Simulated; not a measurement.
# Energy along a hop: V_N in Al₃GaN₄

An N vacancy in Al₃GaN₄ (Pm), in a supercell of 96 atoms. A path for an N atom between two relaxed sites was found by the nudged elastic band method with five images, the highest of which climbs to the saddle (PBEsol). Points are images; the line only guides the eye.

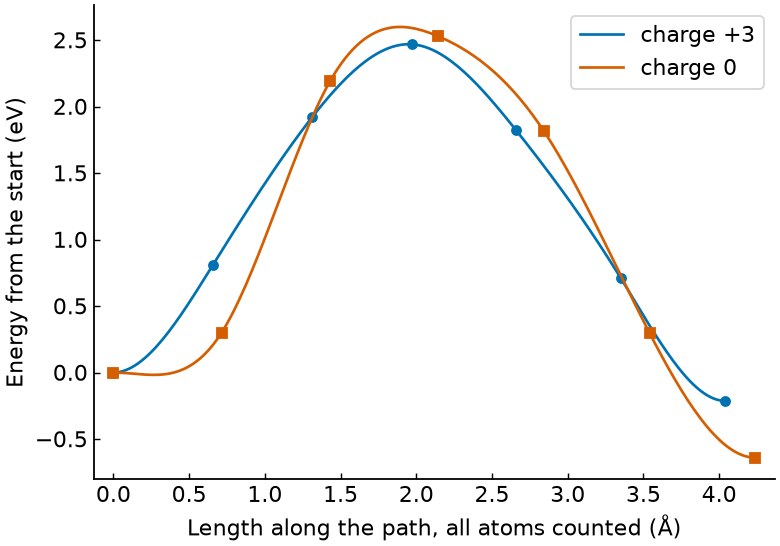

The hop is easiest in charge state +3 and hardest in 0. The barrier in charge state +3 is 2.47 eV forwards and 2.68 eV back; the end lies 0.21 eV below the start. At the highest image the moving N atom is 1.80 Å from its nearest neighbour, an Al atom, against 1.82 Å at the start. The barrier in charge state 0 is 2.53 eV forwards and 3.17 eV back; the end lies 0.64 eV below the start. With an assumed attempt frequency of 10¹³ per second, that means about 0.0028 hops per second at 800 K in charge state +3. No image-charge correction is applied; it largely cancels along a path at fixed charge. Whether Al₃GaN₄ takes this structure at room conditions isn't tested here.

Unless a measurement is named, the values are calculated.

Wall times of the underlying runs (nudged elastic band, Al36Ga12N47, 95 atoms, k-mesh 1×1×1, cutoff 420 eV), all on 1 × NVIDIA GB200 (shared by up to 2 runs) with 32 threads of Arm Neoverse V2, shared host:

| level | charge | wall time |
| --- | --- | --- |
| PBEsol | +3 | 17 s |
| PBEsol, spin-polarised | 0 | 27 s |
